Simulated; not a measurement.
# The band structure of AlP

AlP in the cubic space group F4̄3m, with a = 5.451 Å. The bands below were taken from an LDA calculation by the program (a plane-wave cutoff of 420 eV and 8 × 8 × 8 k-points). Dots are the computed points. Zero is the top of the valence band.

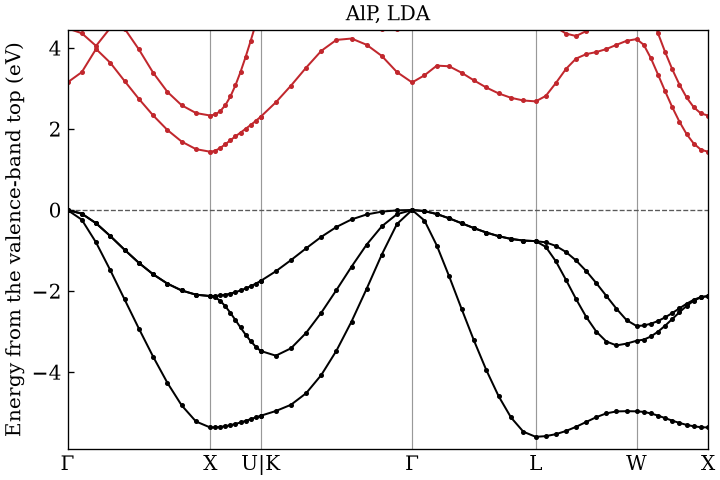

Along this path the valence-band top lies at Γ and the conduction-band bottom at X. That makes an indirect gap of 1.44 eV. Vertical transitions start at 3.15 eV, at Γ. The top valence bands (3 of them) reach down to −5.6 eV. LDA as a rule gives too small a gap, so the measured one is probably larger.

| point | highest filled (eV) | lowest empty (eV) | difference (eV) |
| --- | --- | --- | --- |
| Γ | 0.00 | 3.15 | 3.15 |
| X | −2.12 | 1.44 | 3.56 |
| U | −1.75 | 2.30 | 4.05 |
| K | −1.75 | 2.30 | 4.05 |
| L | −0.77 | 2.68 | 3.45 |
| W | −2.86 | 4.22 | 7.08 |

Measured cost: 1.6 s on 12 threads of Arm Neoverse V2, shared host (SCF and bands, LDA, AlP, 2 atoms, k-mesh 8×8×8, cutoff 420 eV).
